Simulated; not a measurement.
# Structure of ZnGeAs₂

ZnGeAs₂ in the tetragonal space group I4̄2d, with a = 5.651 Å and c = 11.157 Å. Cell and atoms were relaxed with r²SCAN with rVV10 dispersion.

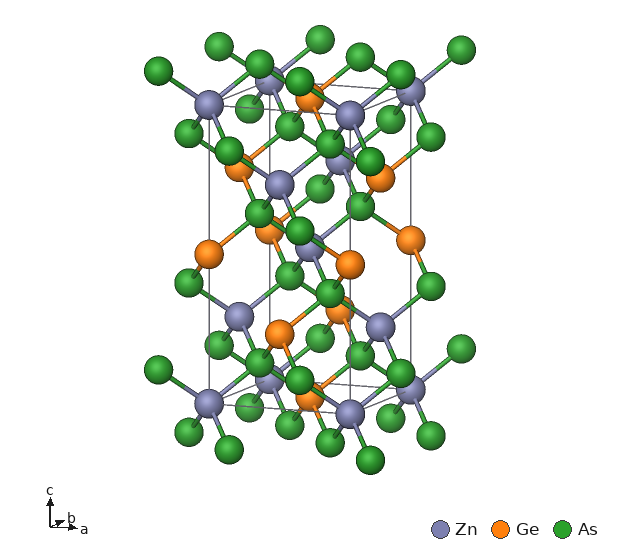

The frame is the conventional cell. Atoms beyond the cell are drawn where they complete the neighbours of those inside.

**How many As atoms surround each Zn, and how are they arranged?** Four As, at the corners of a regular tetrahedron, 2.44 Å away.

**And seen from Ge: to which atoms is it bound?** To four As.

**And seen from As: to which atoms is it bound?** To two Ge and two Zn.

Measured cost: 4 min on 4 threads of Intel Xeon Platinum 8259CL at 2.50GHz (Skylake/Cascade Lake), shared host (cell relaxation, r2SCAN+rVV10, ZnGeAs2, 8 atoms, k-mesh 8×8×8, cutoff 500 eV).
